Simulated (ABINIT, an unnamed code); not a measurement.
# Cubic BN: phonons from ABINIT and the unnamed code

BN in the cubic space group F4̄3m, with a = 3.582 Å. All runs use LDA.

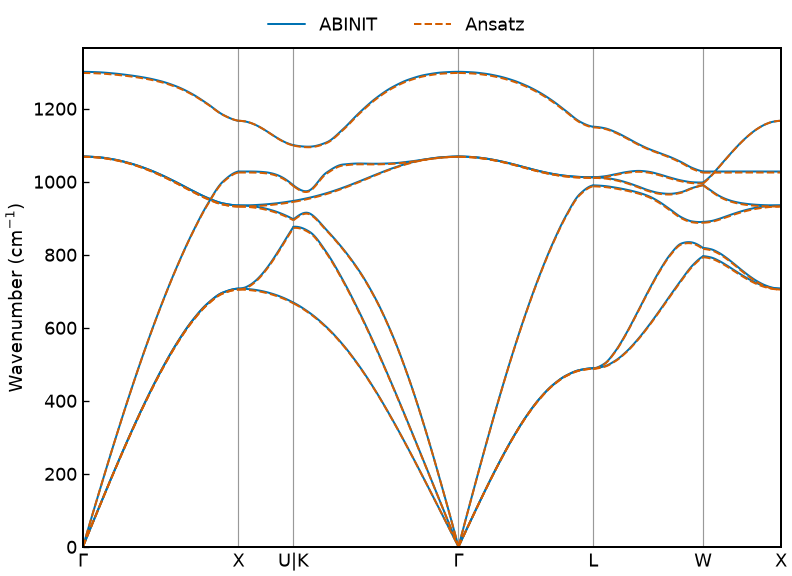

| branch at W | ABINIT (cm⁻¹) | unnamed code (cm⁻¹) |
| --- | --- | --- |
| 1 | 796 | 793 |
| 2 | 818 | 815 |
| 3 | 890 | 888 |
| 4 | 990 | 990 |
| 5 | 998 | 995 |
| 6 | 1028 | 1025 |

At the labelled points that lie on all the meshes, no frequency differs by more than 3.2 cm⁻¹, or 0.2 % of the highest one. Besides the program, at least the pseudopotentials and the cutoffs differ between the runs.

Values given without a source come from calculations.

Measured cost of this study's runs, whether or not they are used above (LDA, BN, 2 atoms, k-mesh 12×12×12), on shared hosts:

| program | run | cutoff | q-mesh | hardware | wall time |
| --- | --- | --- | --- | --- | --- |
| unnamed code | DFPT phonons | 420 eV | 4×4×4 | 4 threads of Arm Neoverse V2 | 24 s |

Each time is that of one step. Some steps read the files of earlier runs, which need not all be listed here.
